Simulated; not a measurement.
**Field-gradient calculation, with input and output: Al2O3**

The run: field-gradient calculation of Al2O3 (R-3c, 10 atoms in the cell). Method and program: DFT, PBE, plane waves, PAW, no spin polarisation.

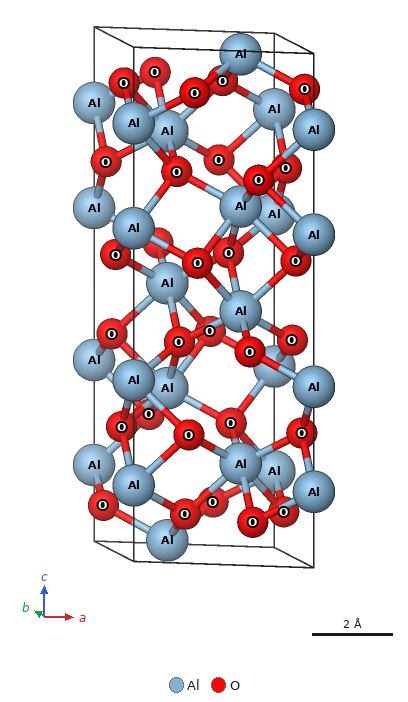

Fig. 1: The structure (ball-and-stick view of the cell 3 times as large as that of the calculation, set on its symmetry axes, seen slightly off an axis). Near neighbours in the crystal (not all of them lie inside the picture): Al has 6 O at 1.86 to 1.97 Å; O has 4 Al at 1.86 to 1.97 Å.

Input:
```yaml
crystal:
  lattice:
    - [2.38025, 1.3742379782, 4.3318666667]
    - [-2.38025, 1.3742379782, 4.3318666667]
    - [0.0, -2.7484759565, 4.3318666667]
  atoms:
    - { symbol: Al, position: [0.3520818657, 0.3520818657, 0.3520818657] }
    - { symbol: Al, position: [0.1479181343, 0.1479181343, 0.1479181343] }
    - { symbol: Al, position: [0.6479181343, 0.6479181343, 0.6479181343] }
    - { symbol: Al, position: [0.8520818657, 0.8520818657, 0.8520818657] }
    - { symbol: O, position: [0.5564631077, 0.9435368923, 0.25] }
    - { symbol: O, position: [0.25, 0.5564631077, 0.9435368923] }
    - { symbol: O, position: [0.9435368923, 0.25, 0.5564631077] }
    - { symbol: O, position: [0.4435368923, 0.0564631077, 0.75] }
    - { symbol: O, position: [0.75, 0.4435368923, 0.0564631077] }
    - { symbol: O, position: [0.0564631077, 0.75, 0.4435368923] }
kpoints:
  mp_grid: { grid: [5, 5, 5] }
scf:
  occupations: { method: tetrahedron_uncorrected }
hamiltonian:
  xc: pbe
  pseudopotentials: { kind: paw }
output:
  forces: true
  stress: true
  populations: true
  efg:
    quadrupole_moments_barn: { Al: 0.1466, O: -0.02558 }
    contact_densities: true
  write_density: true
  write_potential: true
  elf: true
  volumetric_format: npy
accuracy: high
```

Command:
```bash
dft run input.yaml --threads 1 --pin off --max-ram 3072MiB --backend cpu --events-out ev --progress --plain --runs-dir out
```

Output:
```
Engine: dft, aarch64-unknown-linux-gnu
Pseudopotentials: kind: paw
Pseudopotential: Al, paw, valence charge 3, recommended cutoff 420 eV (normal), Al.paw
Pseudopotential: O, paw, valence charge 6, recommended cutoff 420 eV (normal), O.paw
Functional definition: PBE
  parameter kappa = 0.804
  parameter beta = 0.06672455060314922
  exchange = pbe_x(kappa = kappa, mu = beta*pi^2/3)
  correlation = pbe_c(beta = beta)
Crystal: 10 atoms, lattice volume = 85.018 Å³
Basis set: ecut = 420 eV, 1653 PW (Γ), exchange–correlation on 90×90×90 points (8 copies of the dense FFT grid, shifted against one another)
Bands: 34, of which v1, the nominal top of the filled ones, is band 24 counted from 1 (23 counted from 0)
Symmetry: 12 space group operations
Space group: R-3c (ITA 167), of the structure as read, at distance tolerance 4.4e-5 Å
k-points: 19 of 125
Non-local potential: Al, projectors of the file, l = 0: 2, l = 1: 2, l = 2: 1
Non-local potential: O, projectors of the file, l = 0: 2, l = 1: 2, l = 2: 1
PAW form: soft (Blöchl's): semilocal exchange-correlation on the pseudo side does not see the compensation charge
PAW one-centre angular grid: Al, 110 points (default); XC on 64 Gauss nodes
PAW one-centre angular grid: O, 110 points (default); XC on 64 Gauss nodes
Initial density: superposition of atomic densities (neutral atoms: chi_scale 0, normalization atom), corrected by the library's trained network
Initial wavefunctions: pseudopotential atomic-orbital guess
Functional: x = pbe(κ = 0.804, μ = 0.2195149727645171), c = pbe(β = 0.06672455060314922)
SCF iter   1: F=—  HF=-5569.549194 eV  |F-HF|=—  |Δ(HF+E_count)|=         —  Δρ=1.70e-3  dr2=1.17e-3  ethr=1.77e-3  ⟨swp⟩=7.7  Hψ=3438  notcnv=0  defer=2
preconditioner: auto → Resta (q_TF=auto, 2.480 Å⁻¹)  ε∞=3.5  [insulator: Δε(μ)=6.214 eV  Ē_g=17.591 eV  n_scr=20 (ndim 8)  ℏωp=27.9 eV  f_vac=0.000  ε∞_Penn≈3.5]
SCF iter   2: F=—  HF=-5569.550402 eV  |F-HF|=—  |Δ(HF+E_count)|=   1.21e-3  Δρ=8.68e-4  dr2=2.50e-4  ethr=2.45e-6  ⟨swp⟩=3.2  Hψ=1468  notcnv=0  defer=72
SCF iter   3: F=—  HF=-5569.550999 eV  |F-HF|=—  |Δ(HF+E_count)|=   5.97e-4  Δρ=2.52e-4  dr2=2.89e-5  ethr=5.22e-7  ⟨swp⟩=3.0  Hψ=1135  notcnv=0  defer=72
SCF iter   4: F=—  HF=-5569.551045 eV  |F-HF|=—  |Δ(HF+E_count)|=   4.63e-5  Δρ=4.84e-5  dr2=1.05e-6  ethr=6.02e-8  ⟨swp⟩=3.1  Hψ=1173  notcnv=0  defer=72
iter 5 did not close the SCF: its close was put off for the readings that it lacked (scf_convergence_deferred on its scf_iter line)
SCF iter   5: F=-5569.551046 eV  HF=-5569.551046 eV  |F-HF|=9.16e-9  |Δ(HF+E_count)|=   1.11e-6  Δρ=9.34e-6  dr2=2.96e-8  ethr=2.19e-9  ⟨swp⟩=3.2  Hψ=1256  notcnv=0  defer=72
iter 6 met the thresholds in force, and the SCF goes on for the forces or the stress (scf.convergence.dr2_threshold)
SCF iter   6: F=-5569.551046 eV  HF=-5569.551046 eV  |F-HF|=1.38e-9  |Δ(HF+E_count)|=   3.16e-9  Δρ=2.14e-6  dr2=2.21e-9  ethr=6.17e-11  ⟨swp⟩=8.2  Hψ=4149  notcnv=0
SCF iter   7: F=-5569.551046 eV  HF=-5569.551046 eV  |F-HF|=1.18e-11  |Δ(HF+E_count)|=   1.62e-9  Δρ=3.43e-7  dr2=6.80e-11  ethr=1.00e-12  ⟨swp⟩=4.4  Hψ=3105  notcnv=0
SCF 1 converged in 7 iterations: F = -5569.551046 eV  dr2 = 6.80e-11
  greatest PAW one-centre occupation: 0.859 electrons in one spin orbital (limit 2), on the O atom at site 9 (counted from 0), in its partial waves of l = 0
SCF converged after 7 iterations
Free energy (F): -5569.551046 eV
Harris-Foulkes:  -5569.551046 eV  (|F-HF|=1.18e-11)
Internal energy: -5569.551046 eV  (E = F + TS)
E sigma→0 (E₀):  -5569.551046 eV
Fermi energy:    7.745950 eV
--- Per-component energies (eV) ---
  E_band       = 66.937038
  E_kinetic    = 1184.781541
  E_local      = -1979.605728  (includes V_loc(G=0)·N_el)
  E_nonlocal   = 324.563784
  E_hartree    = 734.303937
  E_xc         = -613.968659
  E_vxc        = -697.584365  (∫ρ·V_xc dr)
  E_paw        = -2822.170734  (= ΣΔE_a)
  E_vpaw       = -233.841155  (= ΣTr[D̂ρ^β])
  E_aug_tail   = 0.015173  (compensation charges beyond the density's cutoff)
  E_ewald      = -2397.470360
  E_smearing   = -0.000000  (= −TS)
  E_closure    = 0.000000  (closes the sum)
  Σ components = -5569.551046   (vs F -5569.551046, Δ=0.00e0)
--- Forces (eV/Å), atoms counted from 1 ---
  atom   1  Al    -0.00000000     0.00000000    -0.00700045
  atom   2  Al    -0.00000000    -0.00000000     0.00700045
  atom   3  Al     0.00000000    -0.00000000     0.00700045
  atom   4  Al     0.00000000     0.00000000    -0.00700045
  atom   5  O      0.00181679     0.00000000     0.00000000
  atom   6  O     -0.00090840     0.00157339     0.00000000
  atom   7  O     -0.00090840    -0.00157339    -0.00000000
  atom   8  O     -0.00181679     0.00000000     0.00000000
  atom   9  O      0.00090840    -0.00157339    -0.00000000
  atom  10  O      0.00090840     0.00157339     0.00000000
  max |Σ_I F_I| component: 4.55e-18 eV/Å
--- Stress (GPa, compression-positive) ---
        7.531418       0.000000       0.000000
        0.000000       7.531418       0.000000
       -0.000000       0.000000       6.990862
  P = ⅓ Tr σ = 7.3512 GPa (73.512 kbar)
--- PAW observables at the nuclei: V_zz in 10²¹ V/m², potentials from the cell's mean, atoms counted from 1 ---
  atom   1  Al V_zz =    +0.557884   η = 0.0000   by run symmetry: allowed   C_q = +1.9776 MHz
            electrostatic potential = -1231.553945 V   contact ρ = 10078.489579 e/Å³
  atom   2  Al V_zz =    +0.557884   η = 0.0000   by run symmetry: allowed   C_q = +1.9776 MHz
            electrostatic potential = -1231.553945 V   contact ρ = 10078.489579 e/Å³
  atom   3  Al V_zz =    +0.557884   η = 0.0000   by run symmetry: allowed   C_q = +1.9776 MHz
            electrostatic potential = -1231.553945 V   contact ρ = 10078.489579 e/Å³
  atom   4  Al V_zz =    +0.557884   η = 0.0000   by run symmetry: allowed   C_q = +1.9776 MHz
            electrostatic potential = -1231.553945 V   contact ρ = 10078.489579 e/Å³
  atom   5  O  V_zz =    -3.876791   η = 0.5105   by run symmetry: allowed   C_q = +2.3979 MHz
            electrostatic potential = -625.499865 V   contact ρ = 2154.330151 e/Å³
  atom   6  O  V_zz =    -3.876791   η = 0.5105   by run symmetry: allowed   C_q = +2.3979 MHz
            electrostatic potential = -625.499865 V   contact ρ = 2154.330151 e/Å³
  atom   7  O  V_zz =    -3.876791   η = 0.5105   by run symmetry: allowed   C_q = +2.3979 MHz
            electrostatic potential = -625.499865 V   contact ρ = 2154.330151 e/Å³
  atom   8  O  V_zz =    -3.876791   η = 0.5105   by run symmetry: allowed   C_q = +2.3979 MHz
            electrostatic potential = -625.499865 V   contact ρ = 2154.330151 e/Å³
  atom   9  O  V_zz =    -3.876791   η = 0.5105   by run symmetry: allowed   C_q = +2.3979 MHz
            electrostatic potential = -625.499865 V   contact ρ = 2154.330151 e/Å³
  atom  10  O  V_zz =    -3.876791   η = 0.5105   by run symmetry: allowed   C_q = +2.3979 MHz
            electrostatic potential = -625.499865 V   contact ρ = 2154.330151 e/Å³
--- Band table (eV; the first three rows and the last of 19) ---
  k-point 0: bands = ["-11.4738", "-9.1489", "-8.8705", "-8.8705", "-8.5595", "-8.5595", "0.8507", "1.8473", "2.2115", "2.2115", "3.3310", "3.4250", "3.4250", "4.4393", "4.8000", "6.3230", "6.3230", "6.4523", "6.4523", "7.2515", "7.2515", "7.7064", "7.7064", "7.7459", "13.9683", "16.9043", "18.5168", "19.2906", "19.2906", "19.4570", "20.1354", "20.1354", "20.1929", "21.3294"]
  k-point 1: bands = ["-11.2689", "-9.2808", "-8.9591", "-8.9074", "-8.6527", "-8.5761", "1.0558", "1.5942", "1.9587", "2.7165", "2.9764", "3.4174", "4.5133", "5.1301", "5.1615", "5.7379", "6.1007", "6.3600", "6.4980", "6.6676", "7.0255", "7.3557", "7.6416", "7.6743", "14.8341", "17.6027", "17.9763", "18.8040", "18.9001", "19.1874", "20.4067", "20.4808", "20.5904", "20.6804"]
  k-point 2: bands = ["-10.7018", "-9.9323", "-8.9218", "-8.8483", "-8.8237", "-8.6781", "1.2248", "1.4857", "2.1653", "2.6983", "3.7423", "4.1207", "4.4041", "5.0435", "5.3556", "5.7498", "5.8817", "6.2687", "6.2738", "6.4070", "6.7991", "7.0855", "7.4803", "7.5126", "16.4628", "17.4254", "17.6236", "17.9245", "19.0736", "19.4676", "19.8960", "19.9659", "20.6499", "20.9288"]
  k-point 18: bands = ["-10.4435", "-10.2335", "-9.1446", "-8.9686", "-8.6297", "-8.5629", "1.8846", "2.1752", "2.8319", "2.8945", "3.5507", "3.9412", "4.1881", "4.3171", "4.9552", "5.2200", "5.4494", "6.0259", "6.2227", "6.4539", "6.9790", "6.9984", "7.2190", "7.2763", "16.8158", "17.1412", "18.4200", "18.9590", "19.3969", "19.4746", "19.8943", "20.3777", "20.7381", "20.9421"]
--- Löwdin populations: 10 sites ---
  site symbol       q [e]
     0     Al      1.7068
     1     Al      1.7068
     2     Al      1.7068
     3     Al      1.7068
     4      O      6.7993
     5      O      6.7993
     6      O      6.7993
     7      O      6.7993
     8      O      6.7993
     9      O      6.7993
  spilling = 0.007857 (of n_electrons = 48.000000)
```

File populations.tsv:
```
# site	symbol	l	j	q
# orbitals = lowdin
# n_electrons = 48.000000
# spilling = 0.007857
0	Al	0_3S	-	0.480018
0	Al	1_3P	-	1.226790
1	Al	0_3S	-	0.480018
1	Al	1_3P	-	1.226790
2	Al	0_3S	-	0.480018
2	Al	1_3P	-	1.226790
3	Al	0_3S	-	0.480018
3	Al	1_3P	-	1.226790
4	O	0_2S	-	1.612358
4	O	1_2P	-	5.186917
5	O	0_2S	-	1.612358
5	O	1_2P	-	5.186917
6	O	0_2S	-	1.612358
6	O	1_2P	-	5.186917
7	O	0_2S	-	1.612358
7	O	1_2P	-	5.186917
8	O	0_2S	-	1.612358
8	O	1_2P	-	5.186917
9	O	0_2S	-	1.612358
9	O	1_2P	-	5.186917
```

File rho_z.tsv:
```
# z_ang	rho[e/angstrom^3]
# format = dft-planar-average/11
# lattice	2.380250000	1.374237978	4.331866667
# lattice	-2.380250000	1.374237978	4.331866667
# lattice	0.000000000	-2.748475956	4.331866667
# sites	10
# site	13	0.000000000	-0.000000000	4.575515094
# site	13	0.000000000	-0.000000000	1.922284906
# site	13	0.000000000	-0.000000000	8.420084906
# site	13	0.000000000	-0.000000000	11.073315094
# site	8	-0.921332376	1.374237978	7.580766667
# site	8	-0.729458812	-1.485016232	7.580766667
# site	8	1.650791188	0.110778254	7.580766667
# site	8	0.921332376	-1.374237978	5.414833333
# site	8	0.729458812	1.485016232	5.414833333
# site	8	-1.650791188	-0.110778254	5.414833333
0.000000	6.673838e-1
0.114005	6.599688e-1
0.228010	6.397478e-1
0.342015	6.116267e-1
0.456020	5.810889e-1
0.570025	5.527556e-1
0.684030	5.302026e-1
0.798035	5.158685e-1
0.912040	5.103320e-1
1.026045	5.116452e-1
1.140050	5.158089e-1
1.254055	5.185668e-1
1.368059	5.175768e-1
1.482064	5.136576e-1
1.596069	5.103502e-1
1.710074	5.120612e-1
1.824079	5.219172e-1
1.938084	5.405718e-1
2.052089	5.664005e-1
2.166094	5.963447e-1
2.280099	6.263210e-1
2.394104	6.511929e-1
2.508109	6.654957e-1
2.622114	6.654957e-1
2.736119	6.511929e-1
2.850124	6.263210e-1
2.964129	5.963447e-1
3.078134	5.664005e-1
3.192139	5.405718e-1
3.306144	5.219172e-1
3.420149	5.120612e-1
3.534154	5.103502e-1
3.648159	5.136576e-1
3.762164	5.175768e-1
3.876169	5.185668e-1
3.990174	5.158089e-1
4.104178	5.116452e-1
4.218183	5.103320e-1
4.332188	5.158685e-1
4.446193	5.302026e-1
4.560198	5.527556e-1
4.674203	5.810889e-1
4.788208	6.116267e-1
4.902213	6.397478e-1
5.016218	6.599688e-1
```

File v_z.tsv:
```
# z_ang	v_es[eV]	v_tot[eV]
# format = dft-planar-average/11
# xc	pbe
# density_cutoff_ev	1680
# datasets	Al=:simpson_from_first_knot:soft	O=:simpson_from_first_knot:soft
# lattice	2.380250000	1.374237978	4.331866667
# lattice	-2.380250000	1.374237978	4.331866667
# lattice	0.000000000	-2.748475956	4.331866667
# sites	10
# site	13	0.000000000	-0.000000000	4.575515094
# site	13	0.000000000	-0.000000000	1.922284906
# site	13	0.000000000	-0.000000000	8.420084906
# site	13	0.000000000	-0.000000000	11.073315094
# site	8	-0.921332376	1.374237978	7.580766667
# site	8	-0.729458812	-1.485016232	7.580766667
# site	8	1.650791188	0.110778254	7.580766667
# site	8	0.921332376	-1.374237978	5.414833333
# site	8	0.729458812	1.485016232	5.414833333
# site	8	-1.650791188	-0.110778254	5.414833333
0.000000	2.983909e0	-8.419858e0
0.114005	3.110115e0	-8.324198e0
0.228010	3.477056e0	-8.023822e0
0.342015	3.972833e0	-7.583328e0
0.456020	4.394219e0	-7.182118e0
0.570025	4.613593e0	-6.952801e0
0.684030	4.595014e0	-6.936089e0
0.798035	4.422562e0	-7.043760e0
0.912040	4.256920e0	-7.126021e0
1.026045	4.170026e0	-7.144123e0
1.140050	4.153721e0	-7.128952e0
1.254055	4.168035e0	-7.109097e0
1.368059	4.161060e0	-7.117183e0
1.482064	4.154622e0	-7.139114e0
1.596069	4.203377e0	-7.141182e0
1.710074	4.331400e0	-7.093755e0
1.824079	4.517458e0	-6.984921e0
1.938084	4.632420e0	-6.919755e0
2.052089	4.533225e0	-7.041281e0
2.166094	4.203581e0	-7.367119e0
2.280099	3.721578e0	-7.810729e0
2.394104	3.266804e0	-8.199351e0
2.508109	3.015377e0	-8.396489e0
2.622114	3.015377e0	-8.396489e0
2.736119	3.266804e0	-8.199351e0
2.850124	3.721578e0	-7.810729e0
2.964129	4.203581e0	-7.367119e0
3.078134	4.533225e0	-7.041281e0
3.192139	4.632420e0	-6.919755e0
3.306144	4.517458e0	-6.984921e0
3.420149	4.331400e0	-7.093755e0
3.534154	4.203377e0	-7.141182e0
3.648159	4.154622e0	-7.139114e0
3.762164	4.161060e0	-7.117183e0
3.876169	4.168035e0	-7.109097e0
3.990174	4.153721e0	-7.128952e0
4.104178	4.170026e0	-7.144123e0
4.218183	4.256920e0	-7.126021e0
4.332188	4.422562e0	-7.043760e0
4.446193	4.595014e0	-6.936089e0
4.560198	4.613593e0	-6.952801e0
4.674203	4.394219e0	-7.182118e0
4.788208	3.972833e0	-7.583328e0
4.902213	3.477056e0	-8.023822e0
5.016218	3.110115e0	-8.324198e0
```

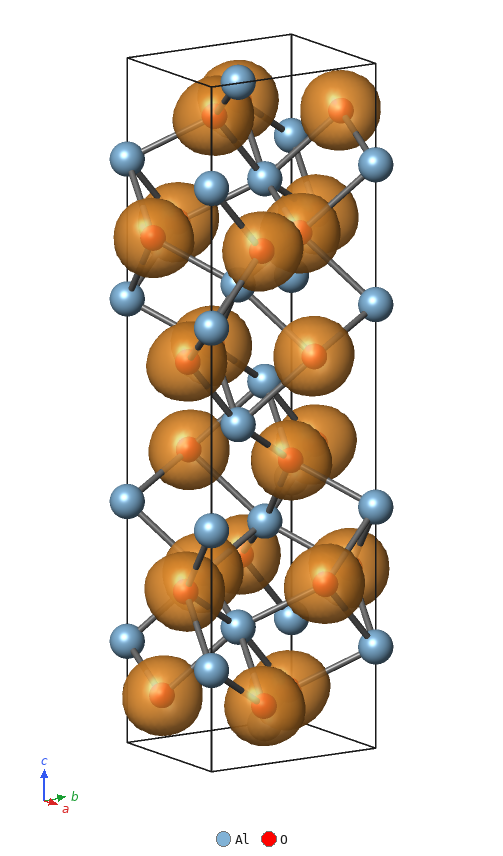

Fig. 2: Isosurface of the valence pseudo-density at 1 e/Å³ (orange), seen slightly off an axis. Sticks mark near contacts. The outline is the cell set on symmetry axes. At this value the density breaks into separate islands; it holds about 60 % of the electrons treated as valence. It is pinched off along the Al–O (1.86 Å) and Al–O (1.97 Å) contacts. On the grid the lowest density along these lines, outside the cores, is 0.52 e/Å³ (Al–O, 1.86 Å) and 0.41 e/Å³ (Al–O, 1.97 Å). The fields are those of the smooth PAW valence density.

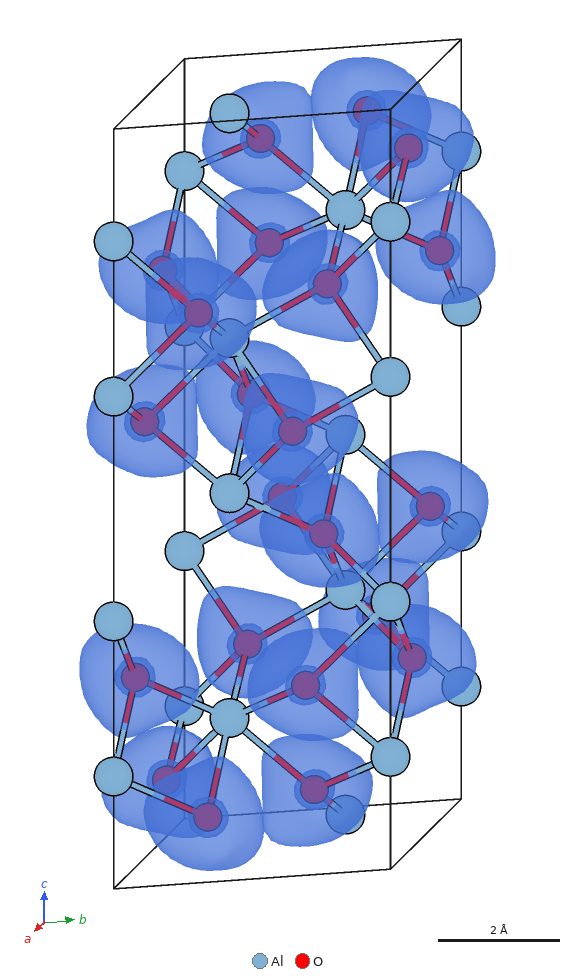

Fig. 3: Isosurface of the electron localisation function at 0.65 (blue), seen slightly off an axis. Only the valence region is drawn (cores and ρ < 0.01 e/Å³ removed). Sticks mark near contacts. The outline is the cell set on symmetry axes. Along the contacts the grid gives the following. Al–O (1.86 Å): the ELF is about 0.80 at the midpoint. Al–O (1.97 Å): the ELF is about 0.75 at the midpoint.

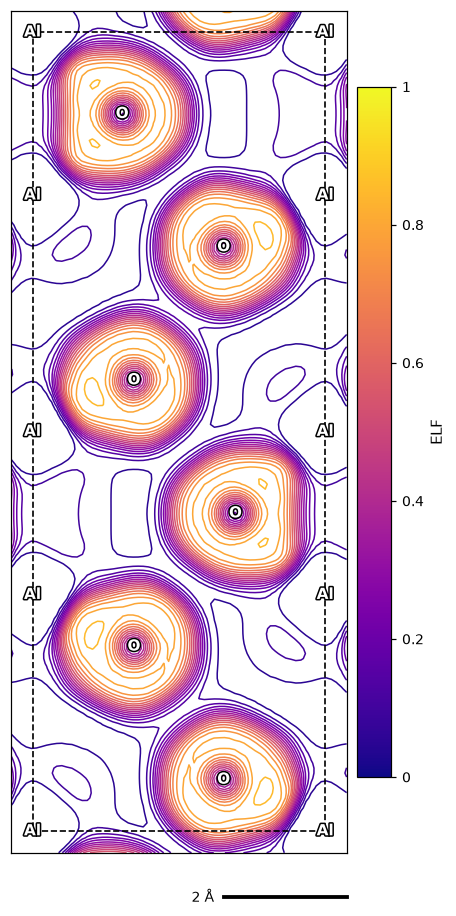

Fig. 4: ELF on the (010) plane of the conventional cell. The plane passes through Al and O nuclei. Al–O (1.86 Å): the ELF is about 0.80 at the midpoint. Al–O (1.97 Å): the ELF is about 0.75 at the midpoint.

Summary:

```json
{"quantity": "outcome", "value": "converged"}
{"quantity": "space group (tolerance 0.01 Å)", "value": "R-3c (167)"}
{"quantity": "electrons treated", "value": "48"}
{"quantity": "free energy", "value": "−5569.5510 eV"}
{"quantity": "Fermi energy", "value": "7.746 eV"}
{"quantity": "gap on the k-point mesh", "value": "6.22 eV"}
{"quantity": "pressure", "value": "7.35 GPa"}
{"quantity": "field gradient V_zz (10²¹ V/m²)", "value": "Al 0.56, Al 0.56, Al 0.56, Al 0.56, O −3.88, O −3.88, O −3.88, O −3.88 (the first 8 of 10 sites)"}
{"quantity": "largest force (length of the vector)", "value": "0.007 eV/Å"}
{"quantity": "hardware", "value": "1 thread of Arm Neoverse V1, 24 GiB of memory available, shared host"}
{"quantity": "wall time", "value": "5.8 s"}
{"quantity": "peak memory", "value": "0.38 GiB"}
```

Notes:

Settings chosen away from the usual ones: scf.occupations.width = null, scf.occupations.method = "tetrahedron_uncorrected", accuracy = "high". The cell is under a pressure of 7.4 GPa at this level, so it is not at its equilibrium volume.
